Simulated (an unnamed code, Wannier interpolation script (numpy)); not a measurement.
# LaSb: Hall response under strain

How sensitive is the Hall response of LaSb to the lattice?

Program: the unnamed code. Level of theory: LDA, plane waves, spinors with spin–orbit coupling; Wannier interpolation. Results are calculated unless marked as measured.

## Step 1: The structure

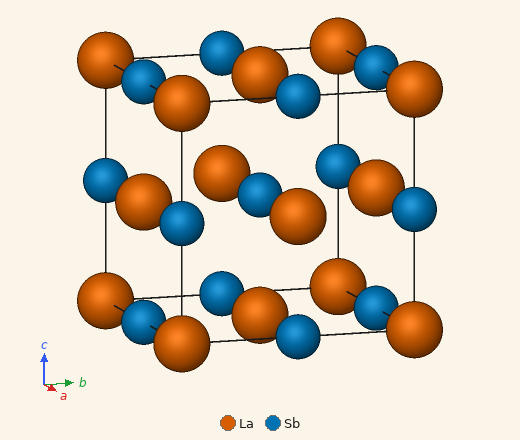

The starting structure, seen slightly off an axis (lanthanum orange, antimony blue). This picture shows the conventional cell, with its axes. Some periodic images of atoms are drawn too.

The cell is taken from the Crystallography Open Database. 

## Step 2: The state with spin–orbit coupling, the unnamed code

A spin Hall current needs spin–orbit coupling here, so the states are spinors from the start. The run fixes the density and the energy scale for the windows of the Wannier step. A path through the zone is solved too, as a test for the model.

Input file input.yaml:

```yaml
crystal:
  lattice:
    - [0.0, 3.245, 3.245]
    - [3.245, 0.0, 3.245]
    - [3.245, 3.245, 0.0]
  atoms:
    - { symbol: La, position: [0.0, 0.0, 0.0] }
    - { symbol: Sb, position: [0.5, 0.5, 0.5] }
kpoints:
  mp_grid: { grid: [6, 6, 6] }
  band_path:
    path:
      - [0.0, 0.0, 0.0]
      - [0.5, 0.0, 0.5]
      - [0.625, 0.25, 0.625]
      - [0.375, 0.375, 0.75]
      - [0.0, 0.0, 0.0]
      - [0.5, 0.5, 0.5]
    npoints: 15
scf:
  occupations: { method: fermi_dirac, width: 0.05 }
  n_extra_bands: 34
  max_iter: 120
hamiltonian:
  xc: lda
magnetization:
  noncollinear: true
  spin_orbit: true
output:
  write_bands: true
  eigenvalues: true
checkpoint:
  write: ck
```

Launch:

```
$ dft run input.yaml --threads 2 --pin off --max-ram 5120MiB --backend cpu --events-out ev --progress --plain --runs-dir out
```

Numbers of over 12 decimals in the logs are rounded to 6 here.

The log of the run:

```text
scf.n_extra_bands = 34 over 26 filled bands (N_el = 26.0): the run solves 60 bands
Engine: dft, aarch64-unknown-linux-gnu
Pseudopotentials: kind: paw_fr
Pseudopotential: La, paw_fr, valence charge 11, recommended cutoff 420 eV (normal), La.paw#standard-fr
Pseudopotential: Sb, paw_fr, valence charge 15, recommended cutoff 420 eV (normal), Sb.paw#standard-fr
Functional definition: SPW92
[...]
k-point 0: bands = [... 22 lower, 9.7236, 9.7236, 9.7236, 9.7236, 10.5889, 10.5889, 10.5889, 10.5889, ... 30 higher]
  k-point 1: bands = [... 22 lower, 8.7740, 8.7740, 8.9801, 8.9801, 10.6644, 10.6644, 10.8677, 10.8677, ... 30 higher]
  k-point 2: bands = [... 22 lower, 7.9068, 7.9068, 8.1527, 8.1527, 10.8759, 10.8759, 11.1846, 11.1846, ... 30 higher]
  k-point 15: bands = [... 22 lower, 7.9670, 7.9670, 8.2582, 8.2582, 10.4691, 10.4691, 11.2171, 11.2171, ... 30 higher]
[key lines of the parts left out:]
SCF converged after 8 iterations
Magnetization: |M| = 0.0000 μB,  M = (+0.0000, +0.0000, +0.0000) μB
Free energy (F): -12421.911565 eV
Fermi energy:    9.359790 eV
```

Wall time 29 s (2 threads of Arm Neoverse V1, shared host); peak memory 0.64 GiB.

Numbers from this step:

* Fermi energy: 9.360 eV

The run, held to time reversal, converged; its Fermi energy lies at 9.36 eV on this program's zero.

## Step 3: Wannier functions

Hall sums need up to millions of k-points, far too many to solve directly. Wannier functions carry the Hamiltonian from a coarse mesh to any point. States in the frozen window are kept exactly on the mesh, and the wide outer window gives the s and p orbitals states to project on.

Trial orbitals: La 6s, La 6p, La 5d, La 4f, Sb 5s and Sb 5p (40 spinor functions). The windows are counted from the Fermi energy of the run before: outer to 23.6 eV above it, frozen to 3.0 eV.

input.yaml, the sections that differ from step 2:

```yaml
kpoints:
  mp_grid: { grid: [6, 6, 6] }
checkpoint:
  read: ck
output:
  wannier:
    kmesh: [4, 4, 4]
    projections:
      - { species: La, l: s, shell: 6 }
      - { species: La, l: p, shell: 6 }
      - { species: La, l: d, shell: 5 }
      - { species: La, l: f, shell: 4 }
      - { species: Sb, l: s, shell: 5 }
      - { species: Sb, l: p, shell: 5 }
    seedname: w
    disentanglement:
      window: [0.22, 32.99]
      frozen_window: [0.22, 12.36]
      conv_tol: 1.0e-07
      mix: 1.0
    minimise: true
    conv_tol: 1.0e-05
    max_iter: 1500
    write_tb: true
# crystal, scf, hamiltonian, magnetization: as in step 2
```

The log of the run:

```text
La: projections on atomic orbitals take those of the free atom [Kr 4d10] 4f0 5s2 5p6 5d1 6s2, of charge +0.00 (hamiltonian.pseudopotentials.projection_atoms); the dataset's partial waves leave at most 8.5e-6 of an orbital's norm unspanned inside its sphere
[...]
WARN: <dir> 724 periodic images of 722 elements of H(R) lie 4.88e-4 to 1.95e-3 Å beyond their element's nearest image, near the 9.77e-4 Å window within which an element is shared among its images; whether they share it moves the interpolated H(k) by 3.8e-2 eV (Frobenius norm, root mean square over the Brillouin zone); at the model's own mesh points H(k) does not change
[key lines of the parts left out:]
SCF converged after 2 iterations
Magnetization: |M| = 0.0000 μB,  M = (+0.0000, +0.0000, +0.0000) μB
Free energy (F): -12421.911565 eV
Fermi energy:    9.359788 eV
```

Wall time 38 s (2 threads); peak memory 0.75 GiB; 70 s of CPU time.

Read from the output:

- gauge-invariant spread: 44.63 Å²
- total spread: 55.11 Å²
- line searches of the spread: 67
- subspace iterations: 37
- mean miss of frozen states between mesh points: 0.006929 eV

The run warns that some states missed the solver's threshold; the test on the path below shows whether that reached the model.

## Step 4: Interpolation on dense meshes

Now the model is summed over the zone. Several meshes show the convergence; the finer ones use the symmetry of the state to skip equivalent points.

A script picks the subspace from the projections, lowers the spread by a short descent, and takes spin and orbital operators from the orthonormalised projections. Pairs of states closer than 0.02 eV are damped in the spin and orbital sums (the key broadening serves the optics alone). Meshes are rounded to multiples of the Wannier mesh, and the results are averaged over the point group, which imposes its zeros and equalities. The tops of the windows are set anew from the energies on the Wannier mesh. 

Input file berry.in:

```
seed = w
model = projections
fermi_energy = 9.35979
temperature = 300
threads = 2
electrons = 8
meshes = 16 16 16  36 36 36  56 56 56
reduce_mesh = true
outer_window = 0.22 32.64
frozen_window = 0.22 12.36
subspace_iterations = 15
spread_steps = 150
start = atomic
broadening = 0.2
bands_file = bands.tsv
path = 0 0 0  0.5 0 0.5  0.625 0.25 0.625  0.375 0.375 0.75  0 0 0  0.5 0.5 0.5
check_window = 1.5
```

Launch:

```
$ python berry.py berry.in
```

The log of the run:

```text
Wannier interpolation of Berry-phase quantities

 bands 92, functions 40, k-points 64 (4 4 4), neighbours 8
 states in the outer window: 66 to 72; frozen: 22 to 28
 subspace: Omega_I = 44.8514 A^2 after 15 iterations; least singular value of the projections 1.05e-01; spread descent 24 steps; share on the trial orbitals 0.9883
 total spread 76.4866 A^2
   n      centre (A)                     spread (A^2)
   1    0.0000    0.0000    0.0000     3.4574
   2    0.0000    0.0000    0.0000     3.4574
   3    0.0000    0.0000    0.0000     3.8658
   4    0.0000    0.0000    0.0000     3.8658
   5    0.0000    0.0000    0.0000     3.8658
   6    0.0000    0.0000    0.0000     3.8658
[...]
sums are averaged over 96 operations of the point group (48 with time reversal)
 Fermi level of the model for 8 electrons at 300 K: 9.4358 eV (+76 meV from the typed one)

 bands on the path within 1.5 eV of the Fermi level: miss against the run's own, r.m.s. 16.7 meV, largest 80 meV (904 levels)
 model ready after 10 s

 anomalous Hall conductivity at the Fermi level (S/cm)
   mesh            T = 0: yz          zx          xy    |  T: yz          zx          xy       seconds   points summed
   16   16   16          0.0         0.0         0.0  |         0.0         0.0         0.0       8.1      4096
   36   36   36          0.0         0.0         0.0  |         0.0         0.0         0.0       4.6      2240
   56   56   56          0.0         0.0         0.0  |         0.0         0.0         0.0      12.6      6656
 mesh 16 16 16: spin Hall z:xy x:yz y:zx    -106.7    -106.7    -106.7; orbital     131.4     131.4     131.4; Nernst   0.000   0.000   0.000
 mesh 36 36 36: spin Hall z:xy x:yz y:zx     -94.0     -94.0     -94.0; orbital     127.7     127.7     127.7; Nernst   0.000   0.000   0.000
 mesh 56 56 56: spin Hall z:xy x:yz y:zx     -99.1     -99.1     -99.1; orbital     128.6     128.6     128.6; Nernst   0.000   0.000   0.000
 largest part removed by the averaging on the shifted mesh 16 16 16 (noise of model and mesh): ahc 0, shc 5, ohc 12

 at the Fermi level, T = 300 K: states below 8.000, density of states 0.320 /eV a cell
[...]
plasma energies xx yy zz (eV):    1.584    1.584    1.584
[...]
spin Hall conductivity ((hbar/e) S/cm); rows current, columns field
   x         0.0        0.0        0.0
             0.0        0.0      -99.1
             0.0       99.1        0.0
   y         0.0        0.0       99.1
             0.0        0.0        0.0
           -99.1        0.0        0.0
   z         0.0      -99.1        0.0
            99.1        0.0        0.0
             0.0        0.0        0.0
 orbital (atom-centred) Hall conductivity ((hbar/e) S/cm); rows current, columns field
   x         0.0        0.0        0.0
             0.0        0.0      128.6
             0.0     -128.6        0.0
   y         0.0        0.0     -128.6
             0.0        0.0        0.0
           128.6        0.0        0.0
   z         0.0      128.6        0.0
          -128.6        0.0        0.0
             0.0        0.0        0.0
[...]
done after 36 s
```

Wall time 36 s (2 threads); peak memory 0.43 GiB; 63 s of CPU time.

Counting electrons on the dense mesh moves the Fermi energy by +76 meV from the typed one; the mesh and smearing of the self-consistent run and the miss of the model all enter. All sums of the script use the moved value.

The model follows the run's bands within 1.5 eV of the Fermi energy to 17 meV r.m.s. and 80 meV at worst, inside the 50 and 400 meV that were set as limits.

On the meshes from coarse to fine the spin Hall component z:xy at 300 K reads -107, -94 and -99 (hbar/e) S/cm. The last step changes it by about 5 %.

T = 300 K, mesh [56, 56, 56]. Spin Hall conductivity, z:xy = x:yz = y:zx against shift of the Fermi energy, zero at the neutral filling:

```
shift of the Fermi energy (eV)  spin Hall conductivity, z:xy = x:yz = y:zx ((hbar/e) S/cm)
                          -1.4                                                         115
                          -1.2                                                         342
                          -1.0                                                         386
                          -0.8                                                         306
                          -0.6                                                         100
                          -0.4                                                       -70.1
                          -0.2                                                        -200
                           0.0                                                       -99.1
                           0.2                                                       -74.5
                           0.4                                                       -73.1
                           0.6                                                       -66.9
                           0.8                                                       -69.5
                           1.0                                                       -84.2
                           1.2                                                        -148
                           1.4                                                        -229
```

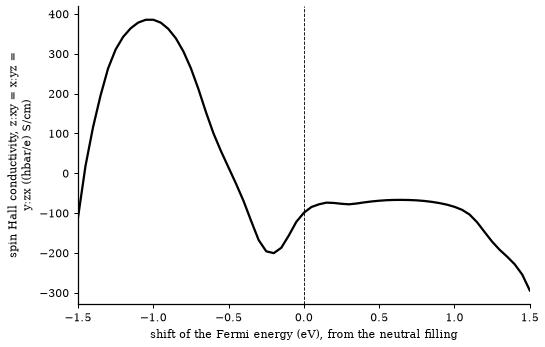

Spin Hall conductivity, z:xy = x:yz = y:zx, plotted against shift of the Fermi energy.

## Step 5: SCF on spinors, the unnamed code

The cell is changed (volume strain +0.030, counted from the unstrained cell), and the chain is run anew.

The cell differs from the one that the last finished run ended in (a 4.589 → 4.635 Å, b 4.589 → 4.635 Å, c 4.589 → 4.635 Å).

input.yaml, the sections that differ from step 3:

```yaml
crystal:
  lattice:
    - [0.0, 3.2771308, 3.2771308]
    - [3.2771308, 0.0, 3.2771308]
    - [3.2771308, 3.2771308, 0.0]
  atoms:
    - { symbol: La, position: [0.0, 0.0, 0.0] }
    - { symbol: Sb, position: [0.5, 0.5, 0.5] }
kpoints:
  mp_grid: { grid: [6, 6, 6] }
  band_path:
    path:
      - [0.0, 0.0, 0.0]
      - [0.5, 0.0, 0.5]
      - [0.625, 0.25, 0.625]
      - [0.375, 0.375, 0.75]
      - [0.0, 0.0, 0.0]
      - [0.5, 0.5, 0.5]
    npoints: 15
output:
  write_bands: true
  eigenvalues: true
checkpoint:
  write: ck
# scf, hamiltonian, magnetization: as in step 3
```

Launch:

```
$ dft run input.yaml --threads 2 --pin off --max-ram 5120MiB --backend cpu --events-out ev --progress --plain --runs-dir out
```

The log of the run:

```text
[...]
Crystal: 2 atoms, lattice volume = 70.390 Å³
Basis set: ecut = 420 eV, 1363 PW (Γ)
Bands: 60, of which v1, the nominal top of the filled ones, is band 26 counted from 1 (25 counted from 0)
Symmetry: 48 space group operations + 48 with time reversal
[...]
k-points: 16 of 216
Projection manifold: j_resolved (fully-relativistic pseudo-atomic orbitals)
[...]
k-point 0: bands = [... 22 lower, 9.3430, 9.3430, 9.3430, 9.3430, 10.2279, 10.2279, 10.2279, 10.2279, ... 30 higher]
  k-point 1: bands = [... 22 lower, 8.4272, 8.4272, 8.6329, 8.6329, 10.2829, 10.2829, 10.4828, 10.4828, ... 30 higher]
  k-point 2: bands = [... 22 lower, 7.5905, 7.5905, 7.8338, 7.8338, 10.4708, 10.4708, 10.7441, 10.7441, ... 30 higher]
  k-point 15: bands = [... 22 lower, 7.6193, 7.6193, 7.9147, 7.9147, 10.0895, 10.0895, 10.7687, 10.7687, ... 30 higher]
[key lines of the parts left out:]
SCF converged after 8 iterations
Magnetization: |M| = 0.0000 μB,  M = (+0.0000, +0.0000, +0.0000) μB
Free energy (F): -12421.871948 eV
Fermi energy:    9.010010 eV
```

Run time: 31 s. Hardware: 2 threads; peak memory 0.65 GiB; 62 s of CPU time.

This step gave:

```yaml
fermi_energy: 9.010 eV
```

The run, held to time reversal, converged; its Fermi energy lies at 9.01 eV on this program's zero.

## Step 6: Overlaps and projections

The Wannier step is made anew for this run.

Trial orbitals: La 6s, La 6p, La 5d, La 4f, Sb 5s and Sb 5p (40 spinor functions). The windows are counted from the Fermi energy of the run before: outer to 23.2 eV above it, frozen to 3.0 eV.

input.yaml, the sections that differ from step 5:

```yaml
kpoints:
  mp_grid: { grid: [6, 6, 6] }
checkpoint:
  read: ck
output:
  wannier:
    kmesh: [4, 4, 4]
    projections:
      - { species: La, l: s, shell: 6 }
      - { species: La, l: p, shell: 6 }
      - { species: La, l: d, shell: 5 }
      - { species: La, l: f, shell: 4 }
      - { species: Sb, l: s, shell: 5 }
      - { species: Sb, l: p, shell: 5 }
    seedname: w
    disentanglement: { window: [-0.07, 32.18], frozen_window: [-0.07, 12.01] }
# crystal, scf, hamiltonian, magnetization: as in step 5
```

The log of the run:

```text
[...]
Crystal: 2 atoms, lattice volume = 70.390 Å³
Basis set: ecut = 420 eV, 1363 PW (Γ)
Bands: 60, of which v1, the nominal top of the filled ones, is band 26 counted from 1 (25 counted from 0)
Symmetry: 48 space group operations + 48 with time reversal
[...]
k-points: 16 of 216
Projection manifold: j_resolved (fully-relativistic pseudo-atomic orbitals)
[...]
k-point 0: bands = [... 22 lower, 9.3430, 9.3430, 9.3430, 9.3430, 10.2279, 10.2279, 10.2279, 10.2279, ... 30 higher]
  k-point 1: bands = [... 22 lower, 8.4272, 8.4272, 8.6329, 8.6329, 10.2829, 10.2829, 10.4828, 10.4828, ... 30 higher]
  k-point 2: bands = [... 22 lower, 7.5905, 7.5905, 7.8338, 7.8338, 10.4708, 10.4708, 10.7441, 10.7441, ... 30 higher]
  k-point 15: bands = [... 22 lower, 7.6193, 7.6193, 7.9147, 7.9147, 10.0895, 10.0895, 10.7688, 10.7688, ... 30 higher]
[key lines of the parts left out:]
SCF converged after 2 iterations
Magnetization: |M| = 0.0000 μB,  M = (+0.0000, +0.0000, +0.0000) μB
Free energy (F): -12421.871948 eV
Fermi energy:    9.010017 eV
```

It took 30 s on 2 threads; peak memory 0.76 GiB; 55 s of CPU time.

The run warns that some states missed the solver's threshold; the test on the path below shows whether that reached the model.

The run wrote the overlaps, projections and energies for the next step.

## Step 7: Berry-phase sums

The script again builds its own model from the overlaps and sums it.

Input file berry.in:

```
seed = w
model = projections
fermi_energy = 9.01001
temperature = 300
threads = 2
electrons = 8
meshes = 16 16 16  36 36 36  56 56 56
reduce_mesh = true
outer_window = -0.07 31.85
frozen_window = -0.07 12.01
subspace_iterations = 15
spread_steps = 150
start = atomic
l_leaves_out = 2  # p shells of the metals
broadening = 0.1
bands_file = bands.tsv
path = 0 0 0  0.5 0 0.5  0.625 0.25 0.625  0.375 0.375 0.75  0 0 0  0.5 0.5 0.5
check_window = 1.5
```

Launch:

```
$ python berry.py berry.in
```

The log of the run:

```text
Wannier interpolation of Berry-phase quantities

 bands 92, functions 40, k-points 64 (4 4 4), neighbours 8
 states in the outer window: 66 to 72; frozen: 22 to 32
 subspace: Omega_I = 45.2227 A^2 after 15 iterations; least singular value of the projections 1.11e-01; spread descent 24 steps; share on the trial orbitals 0.9885
 total spread 77.2185 A^2
   n      centre (A)                     spread (A^2)
   1    0.0000    0.0000    0.0000     3.4884
   2    0.0000    0.0000    0.0000     3.4884
   3    0.0000    0.0000    0.0000     3.9273
   4    0.0000    0.0000    0.0000     3.9273
   5    0.0000    0.0000    0.0000     3.9274
   6    0.0000    0.0000    0.0000     3.9274
[...]
sums are averaged over 96 operations of the point group (48 with time reversal)
 Fermi level of the model for 8 electrons at 300 K: 9.0825 eV (+73 meV from the typed one)

 bands on the path within 1.5 eV of the Fermi level: miss against the run's own, r.m.s. 15.7 meV, largest 80 meV (942 levels)
 model ready after 10 s

 anomalous Hall conductivity at the Fermi level (S/cm)
   mesh            T = 0: yz          zx          xy    |  T: yz          zx          xy       seconds   points summed
   16   16   16          0.0         0.0         0.0  |         0.0         0.0         0.0       7.7      4096
   36   36   36          0.0         0.0         0.0  |         0.0         0.0         0.0       4.4      2240
   56   56   56          0.0         0.0         0.0  |         0.0         0.0         0.0      12.4      6656
 mesh 16 16 16: spin Hall z:xy x:yz y:zx     -72.4     -72.4     -72.4; orbital     123.1     123.1     123.1; Nernst   0.000   0.000   0.000
 mesh 36 36 36: spin Hall z:xy x:yz y:zx     -61.9     -61.9     -61.9; orbital     120.3     120.3     120.3; Nernst   0.000   0.000   0.000
 mesh 56 56 56: spin Hall z:xy x:yz y:zx     -63.9     -63.9     -63.9; orbital     120.6     120.6     120.6; Nernst   0.000   0.000   0.000
 largest part removed by the averaging on the shifted mesh 16 16 16 (noise of model and mesh): ahc 0, shc 3, ohc 12

 at the Fermi level, T = 300 K: states below 8.000, density of states 0.301 /eV a cell
[...]
plasma energies xx yy zz (eV):    1.504    1.504    1.504
[...]
spin Hall conductivity ((hbar/e) S/cm); rows current, columns field
   x         0.0        0.0        0.0
             0.0        0.0      -63.9
             0.0       63.9        0.0
   y         0.0        0.0       63.9
             0.0        0.0        0.0
           -63.9        0.0        0.0
   z         0.0      -63.9        0.0
            63.9        0.0        0.0
             0.0        0.0        0.0
 orbital (atom-centred) Hall conductivity ((hbar/e) S/cm); rows current, columns field
   x         0.0        0.0        0.0
             0.0        0.0      120.6
             0.0     -120.6        0.0
   y         0.0        0.0     -120.6
             0.0        0.0        0.0
           120.6        0.0        0.0
   z         0.0      120.6        0.0
          -120.6        0.0        0.0
             0.0        0.0        0.0
[...]
done after 35 s
```

It took 35 s on 2 threads; peak memory 0.43 GiB; 62 s of CPU time.

Counting electrons on the dense mesh moves the Fermi energy by +73 meV from the typed one; the mesh and smearing of the self-consistent run and the miss of the model all enter. All sums of the script use the moved value.

The model follows the run's bands within 1.5 eV of the Fermi energy to 16 meV r.m.s. and 80 meV at worst, inside the 50 and 400 meV that were set as limits.

On the meshes from coarse to fine the spin Hall component z:xy at 300 K reads -72, -62 and -64 (hbar/e) S/cm. The last step changes it by about 3 %.

(Continued in part 2 of 2.)

[Logs and program files are shortened in this print: banners, set-up blocks, solver, clock and traceback lines can be left out without a mark of their own.]

[Logs are printed without paths, hosts, clocks, repeated set-up lines and the standing remarks that a program may print on its own settings, such as how far it seeks lower states.]

[Hosts, paths, dates, database ids (printed as entryN), source tags and the programs' standing remarks are cut or masked in the printed files.]

[Where a cell is said to come from a database of computed structures, the database is the Materials Project.]

[Lattice constants of own cells that a recipe calls measured were typed without a cited source.]
